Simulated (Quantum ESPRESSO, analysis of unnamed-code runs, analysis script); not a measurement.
# Al_i in AlN (P6_3mc): levels and formation energies (Quantum ESPRESSO)

Aim: transition levels and formation energies of Al_i in AlN (P6_3mc), from a cell of 72 host atoms with 1 Al put in.

Program: Quantum ESPRESSO 7.5. Level of theory: Quantum ESPRESSO plane-wave DFT, PBEsol, GBRV 1.5 PBEsol potentials. Results are calculated unless marked as measured.

### 1. Starting point

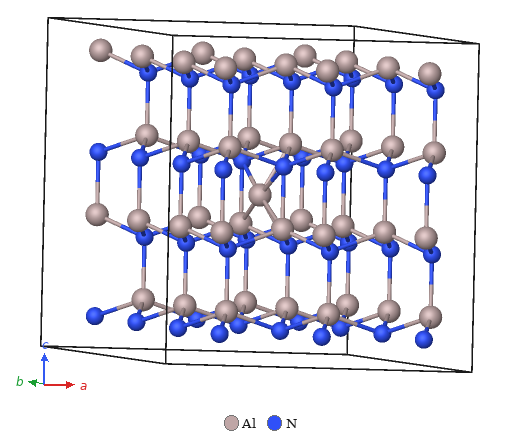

The cell as given, slightly off an axis (aluminium light grey, nitrogen blue). Some periodic images of atoms are drawn too.

The cell holds 73 atoms: 37 Al and 36 N. Its edges and angles: a = 9.345 Å, b = 9.345 Å, c = 9.978 Å, α = 90.0°, β = 90.0°, γ = 120.0°. It derives from AlN (space group P6_3mc). Nearest the centre at fractional (0.768, 0.717, 0.095): Al73 at 0.00 Å, N71 at 1.83 Å, Al65 at 1.83 Å, N60 at 1.83 Å, Al62 at 1.83 Å, N68 at 1.83 Å, Al70 at 1.83 Å, N39 at 2.79 Å.

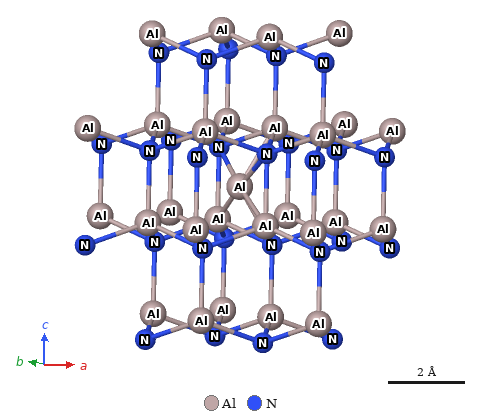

The atoms within 5 Å of the centre.

As a file:

```
CELL_PARAMETERS angstrom
9.34497 0.00000 0.00000
-4.67248 8.09298 0.00000
0.00000 0.00000 9.97783
ATOMIC_POSITIONS crystal
Al 0.22222 0.11111 0.24956
Al 0.11111 0.22222 0.49956
N 0.22222 0.11111 0.44044
N 0.11111 0.22222 0.19044
Al 0.22222 0.11111 0.74956
Al 0.11111 0.22222 0.99956
N 0.22222 0.11111 0.94044
N 0.11111 0.22222 0.69044
Al 0.22222 0.44444 0.24956
Al 0.11111 0.55556 0.49956
N 0.22222 0.44444 0.44044
N 0.11111 0.55556 0.19044
Al 0.22222 0.44444 0.74956
Al 0.11111 0.55556 0.99956
N 0.22222 0.44444 0.94044
N 0.11111 0.55556 0.69044
Al 0.22222 0.77778 0.24956
Al 0.11111 0.88889 0.49956
N 0.22222 0.77778 0.44044
N 0.11111 0.88889 0.19044
Al 0.22222 0.77778 0.74956
Al 0.11111 0.88889 0.99956
N 0.22222 0.77778 0.94044
N 0.11111 0.88889 0.69044
Al 0.55556 0.11111 0.24956
Al 0.44444 0.22222 0.49956
N 0.55556 0.11111 0.44044
N 0.44444 0.22222 0.19044
Al 0.55556 0.11111 0.74956
Al 0.44444 0.22222 0.99956
N 0.55556 0.11111 0.94044
N 0.44444 0.22222 0.69044
Al 0.55556 0.44444 0.24956
Al 0.44444 0.55556 0.49956
N 0.55556 0.44444 0.44044
N 0.44444 0.55556 0.19044
Al 0.55556 0.44444 0.74956
Al 0.44444 0.55556 0.99956
N 0.55556 0.44444 0.94044
N 0.44444 0.55556 0.69044
Al 0.55556 0.77778 0.24956
Al 0.44444 0.88889 0.49956
N 0.55556 0.77778 0.44044
N 0.44444 0.88889 0.19044
Al 0.55556 0.77778 0.74956
Al 0.44444 0.88889 0.99956
N 0.55556 0.77778 0.94044
N 0.44444 0.88889 0.69044
Al 0.88889 0.11111 0.24956
Al 0.77778 0.22222 0.49956
N 0.88889 0.11111 0.44044
N 0.77778 0.22222 0.19044
Al 0.88889 0.11111 0.74956
Al 0.77778 0.22222 0.99956
N 0.88889 0.11111 0.94044
N 0.77778 0.22222 0.69044
Al 0.88889 0.44444 0.24956
Al 0.77778 0.55556 0.49956
N 0.88889 0.44444 0.44044
N 0.77778 0.55556 0.19044
Al 0.88889 0.44444 0.74956
Al 0.77778 0.55556 0.99956
N 0.88889 0.44444 0.94044
N 0.77778 0.55556 0.69044
Al 0.88889 0.77778 0.24956
Al 0.77778 0.88889 0.49956
N 0.88889 0.77778 0.44044
N 0.77778 0.88889 0.19044
Al 0.88889 0.77778 0.74956
Al 0.77778 0.88889 0.99956
N 0.88889 0.77778 0.94044
N 0.77778 0.88889 0.69044
Al 0.76830 0.71749 0.09500
```

Known beforehand: the electronic dielectric constant, (4.51, 4.51, 4.73) along x, y and z, and the static one, (8.19, 8.19, 9.69) along x, y and z, from a response run on this crystal (DFPT, PBEsol, ph.x of Quantum ESPRESSO) at that run's own cell.

The cell's shortest repeat is 9.3 Å.

### 2. Quantum ESPRESSO: the charge states

Each charge needs its own total energy at its own relaxed structure. These runs start from structures relaxed at a lower cutoff in the same cell. A uniform background keeps charged cells neutral.

Method: Quantum ESPRESSO plane-wave DFT, PBEsol, GBRV 1.5 PBEsol potentials. One state in full; the table below says how the others differ.

File pw.in:

```
&CONTROL
  calculation = 'relax'
  prefix = 'pwscf'
  outdir = './tmp'
  pseudo_dir = './pseudo'
  tprnfor = .true.
  disk_io = 'low'
  nstep = 70
  forc_conv_thr = 0.00097
  etot_conv_thr = 0.0001
/
&SYSTEM
  ibrav = 0
  nat = 73
  ntyp = 2
  ecutwfc = 40
  ecutrho = 324
  nbnd = 149
  occupations = 'fixed'
  tot_charge = 1
  nosym = .true.
/
&ELECTRONS
  conv_thr = 7d-08
  electron_maxstep = 100
  mixing_beta = 0.5
/
&IONS
  ion_dynamics = 'bfgs'
/
ATOMIC_SPECIES
Al    26.9815 al_pbesol_v1.uspp.F.UPF
N     14.0070 n_pbesol_v1.2.uspp.F.UPF
CELL_PARAMETERS angstrom
   9.3449669907   -0.0000000009    0.0000000000
  -4.6724836458    8.0929788935    0.0000000000
   0.0000000000    0.0000000000    9.9778323650
ATOMIC_POSITIONS crystal
Al     0.2250123535    0.1139722324    0.2481592482
Al     0.1149854826    0.2249303255    0.5005759994
[... 19 atom lines left out ...]
Al     0.1121024455    0.8890887017    0.9958795855
[... 10 atom lines left out ...]
Al     0.5514099350    0.4340983510    0.2581446720
[... 2 atom lines left out ...]
N      0.4582182789    0.5679297501    0.1931808712
[... 1 atom line left out ...]
Al     0.4445051548    0.5591563308    0.9822835060
N      0.5549982258    0.4417884991    0.9362084762
[... 20 atom lines left out ...]
N      0.7792600378    0.5684506188    0.1921987603
[... 1 atom line left out ...]
Al     0.7832626167    0.5586839838    0.9821285040
[... 2 atom lines left out ...]
Al     0.9162743488    0.7882090424    0.2795727176
[... 2 atom lines left out ...]
N      0.7745278904    0.8788262694    0.2533864269
[... 1 atom line left out ...]
Al     0.7685659378    0.8698791745    0.9372589030
N      0.9073708278    0.7754853056    0.9144469578
[... 1 atom line left out ...]
Al     0.6881315782    0.7068884775    0.1318814691
K_POINTS crystal
1
0.25 0.25 0.25 1.0
```

File pp_potential.in:

```
&INPUTPP
  prefix = 'pwscf'
  outdir = './tmp'
  filplot = 'potential.dat'
  plot_num = 11
/
&PLOT
  nfile = 1
  filepp(1) = 'potential.dat'
  iflag = 3
  output_format = 6
  fileout = 'potential.cube'
/
```

Started as:

```console
$ OMP_NUM_THREADS=1 mpirun -n 4 pw.x -in pw.in > pw.out
$ OMP_NUM_THREADS=1 mpirun -n 4 pp.x -in pp_potential.in > pp_potential.out
```

Log:

```text
[shortened: banners, details of potentials and solvers, and blank lines are left out]
     bravais-lattice index     =            0
     lattice parameter (alat)  =      17.6594  a.u.
     unit-cell volume          =    5092.3587 (a.u.)^3
     number of atoms/cell      =           73
     number of atomic types    =            2
     number of electrons       =       290.00
     number of Kohn-Sham states=          149
     kinetic-energy cutoff     =      40.0000  Ry
     charge density cutoff     =     324.0000  Ry
     scf convergence threshold =      7.0E-08
     mixing beta               =       0.5000
     number of iterations used =            8  plain     mixing
     energy convergence thresh.=      1.0E-04
     force convergence thresh. =      9.7E-04
     Exchange-correlation= SLA  PW   PSX  PSC
                           (   1   4  10   8   0   0   0)
     nstep                     =           70
     crystal axes: (cart. coord. in units of alat)
               a(1) = (   1.000000  -0.000000   0.000000 )
               a(2) = (  -0.500000   0.866025   0.000000 )
               a(3) = (   0.000000   0.000000   1.067723 )
     PseudoPot. # 1 for Al read from file:
     al_pbesol_v1.uspp.F.UPF
     Pseudo is Ultrasoft + core correction, Zval =  3.0
[...]
PseudoPot. # 2 for N  read from file:
     n_pbesol_v1.2.uspp.F.UPF
     Pseudo is Ultrasoft + core correction, Zval =  5.0
     atomic species   valence    mass     pseudopotential
     Al                3.00    26.98150     Al( 1.00)
     N                 5.00    14.00700     N ( 1.00)
     No symmetry found
     site n.     atom                  positions (alat units)
[...]
k = 0.2500 0.4330 0.2341 ( 21770 PWs)   bands (ev):
    -7.9712  -7.6147  -7.4519  -7.3244  -7.0855  -6.9906  -6.7591  -6.7028
[...]
highest occupied, lowest unoccupied level (ev):     9.9411   11.7903
!    total energy              =    -977.86238970 Ry
     estimated scf accuracy    <          8.6E-09 Ry
[...]
convergence has been achieved in  12 iterations
     Forces acting on atoms (cartesian axes, Ry/au):
     atom    1 type  1   force =    -0.00013560    0.00015099    0.00026349
[...]
Total force =     0.006419     Total SCF correction =     0.000090
[...]
number of scf cycles    =   1
     number of bfgs steps    =   0
     energy             new  =    -977.8623897046 Ry
     new trust radius        =       0.0024540706 bohr
[...]
ATOMIC_POSITIONS (crystal)
Al               0.2250096114        0.1139821055        0.2481732224
[...]
Self-consistent Calculation
[...]
k = 0.2500 0.4330 0.2341 ( 21770 PWs)   bands (ev):
    -7.9693  -7.6146  -7.4518  -7.3242  -7.0849  -6.9909  -6.7593  -6.7015
[...]
highest occupied, lowest unoccupied level (ev):     9.9414   11.7906
!    total energy              =    -977.86246817 Ry
[...]
convergence has been achieved in   7 iterations
     Forces acting on atoms (cartesian axes, Ry/au):
     atom    1 type  1   force =    -0.00014690   -0.00024047    0.00003871
[...]
Total force =     0.002538     Total SCF correction =     0.000017
[...]
bfgs converged in   4 scf cycles and   3 bfgs steps
[...]
End of BFGS Geometry Optimization
     Final energy             =    -977.8624681739 Ry
[...]
ATOMIC_POSITIONS (crystal)
Al               0.2249615191        0.1139653031        0.2482117921
[...]
JOB DONE.
```

Wall time 2.6 min (4 MPI ranks of Arm Neoverse V1, shared host); peak memory 1.4 GiB; 11 min of CPU time.

The runs, on 4 MPI ranks of Arm Neoverse V1, shared host:

```csv
charge,moment held (μB),k-points,occupations,outcome,force calls,largest force component (eV/Å),time
+1,no spin,"one point at (¼, ¼, ¼)",fixed,converged,4,0.016,2.6 min
+3,no spin,"one point at (¼, ¼, ¼)",fixed,converged,3,0.020,2 min
+2,1,"one point at (¼, ¼, ¼)",fixed,converged,9,0.020,11 min
0,1,"one point at (¼, ¼, ¼)",fixed,converged,3,0.021,4.2 min
```

### 3. Corrections and levels

A charged cell interacts with its periodic copies and the background. The energy of a point charge, screened by the host's static dielectric constant, removes the leading part. The potential at far atoms (Gaussian weight of 0.7 Å), less the host's and less the model's, gives a shift, which enters times the charge.

The host is the defect-free supercell at the same k-points; band edges come from the unit cell, dense mesh. Chemical potentials: Al (fcc) and N (N2 molecule), in the same program.

Quantum ESPRESSO, by state, in eV:

| charge | moment (μB) | energy over the host, electrons at the valence top | point-charge term | shift at far sites | its spread | correction |
| --- | --- | --- | --- | --- | --- | --- |
| +1 | 0 | -85.625 | 0.261 | 0.075 | 0.097 | 0.336 |
| +3 | 0 | -93.359 | 2.348 | -0.012 | 0.169 | 2.312 |
| +2 | 1 | -89.116 | 1.044 | 0.027 | 0.104 | 1.099 |
| 0 | 1 | -81.164 | 0.000 | 0.127 | 0.106 | 0.000 |

Potentials at atomic sites for charge +1, some of the atoms:

| atom | distance from the model charge, at the starting site (Å) | potential less the host's (eV) | point-charge model (eV) |
| --- | --- | --- | --- |
| N60 | 1.743 | -0.371 | -0.443 |
| Al65 | 2.196 | -0.665 | -0.277 |
| Al22 | 2.953 | 0.363 | -0.074 |
| Al57 | 3.604 | 0.017 | 0.005 |
| N28 | 4.168 | -0.149 | 0.040 |
| Al37 | 4.184 | 0.235 | 0.046 |
| Al17 | 4.278 | 0.018 | 0.046 |
| N72 | 4.305 | 0.284 | 0.041 |
| Al9 | 4.665 | 0.019 | 0.066 |
| Al61 | 4.766 | 0.231 | 0.084 |
| N24 | 4.976 | 0.051 | 0.088 |
| Al21 | 5.256 | 0.334 | 0.100 |
| N32 | 5.735 | 0.174 | 0.115 |
| N16 | 5.819 | 0.309 | 0.116 |
| Al50 | 6.167 | 0.240 | 0.116 |

Levels between the charges obtained, the lowest state of each, in eV from the valence top:

```csv
level,corrected,uncorrected
(+3/+2),3.030,4.244
(+2/+1),2.728,3.491
(+1/0),4.125,4.461
```

Limit set by the element alone; other compounds of these elements are not counted. Chemical potentials from the elements' reference states: Al 0.00 eV, N -2.98 eV. Formation energy by charge state (Al-rich; gap 4.08 eV):

```csv
charge,at valence top (eV),at conduction bottom (eV),correction included (eV)
+3,-0.37,11.86,2.31
+2,2.66,10.81,1.10
+1,5.39,9.47,0.34
0,9.52,9.52,0.00
```

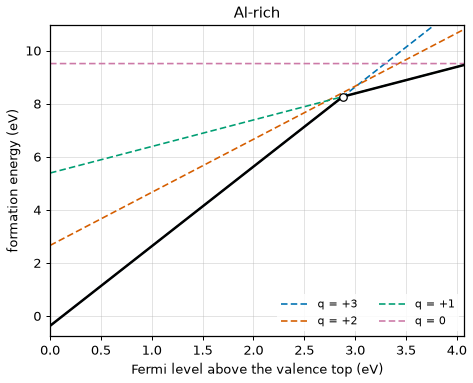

Formation energy against Fermi level; the thick line follows the lowest charge state and circles mark the transition levels.

Limit set by the element alone; other compounds of these elements are not counted. Chemical potentials from the elements' reference states: N 0.00 eV, Al -2.98 eV. Formation energies (N-rich), with the Fermi level at the valence top and at the conduction bottom (gap 4.08 eV):

```csv
charge,at valence top (eV),at conduction bottom (eV),correction included (eV)
+3,2.62,14.84,2.31
+2,5.65,13.80,1.10
+1,8.37,12.45,0.34
0,12.50,12.50,0.00
```

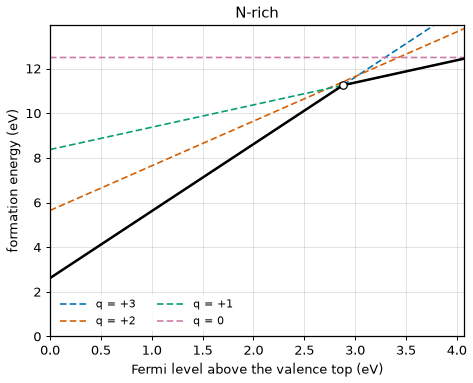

Formation energy against Fermi level; the thick line follows the lowest charge state and circles mark the transition levels.

### 4. What came out

```
gap of the host                                                                                            : 4.08 eV
level (plus 3/plus 1)                                                                                      : 2.88 eV above the valence top
formation energy at charge plus 3, Fermi level at the valence top, the exchanged atoms from their elements : -0.37 eV
formation energy at charge plus 2, Fermi level at the valence top, the exchanged atoms from their elements : 2.66 eV
formation energy at charge plus 1, Fermi level at the valence top, the exchanged atoms from their elements : 5.39 eV
```

What this shows: With Quantum ESPRESSO, Al_i has (+3/+1) at 2.88 eV above the valence top and, in doubt (see the remarks), (+1/0) at 4.13 (just past the conduction bottom) eV, in a gap of 4.08 eV (charges 0 to +3 were run). The largest correction, 2.312 eV at charge +3, is 2.348 eV from the point charge and -0.037 eV from the shift. Of the steps between neighbouring charges, (+1/0) (4.13 eV) lies outside the gap. Where such a step puts a carrier into a host band, it costs more at these k-points than at the band edge (no band-filling term is applied), and its value means little; where the carrier stays bound, the too small gap or a large relaxation puts the step outside. (+3/+2) stands at 3.03 eV corrected and at 4.12 eV with the shift of the neutral cell alone; the second value is within 0.25 eV of a band edge or past it. The correction assumes a bound carrier. (+1/0) lies within 0.15 eV of a band edge, inside the error of the method. At this k-point the host supercell misses the unit cell's energy on a dense mesh by 0.016 eV an atom, so the levels may move on a mesh. The added atom ends up to 0.8 Å from its starting site, where the model charge stands; other sites weren't tried, so a charge may sit in a place that isn't its lowest. The potential shift scatters over the far sites; times the charge that is up to 0.51 eV, a measure of how far the corrections hold. Under Al-rich conditions the lowest formation energy of the charges run is negative for Fermi levels from 0.00 to 0.12 eV. Where the chemical potentials rest on the N2 molecule, as in the limit rich in that element, it is taken at 0 K, with no correction of the binding and no zero-point energy. Limits: one k-point off the zone centre stands for the whole zone; PBEsol makes the gap too small and tends to spread out bound carriers.

[Logs are printed without paths, hosts, clocks, repeated set-up lines and the standing remarks that a program may print on its own settings, such as how far it seeks lower states.]

[Hosts, paths, dates, database ids (printed as entryN), source tags and the programs' standing remarks are cut or masked in the printed files.]

[Where a table of states has a column of steps, it counts the stored structures, which are thinned; the runs took as many ionic steps or more.]

[For some hosts the program warned that the k-mesh of the response run may be too coarse for force constants and the static dielectric constant; such warnings are not shown here.]
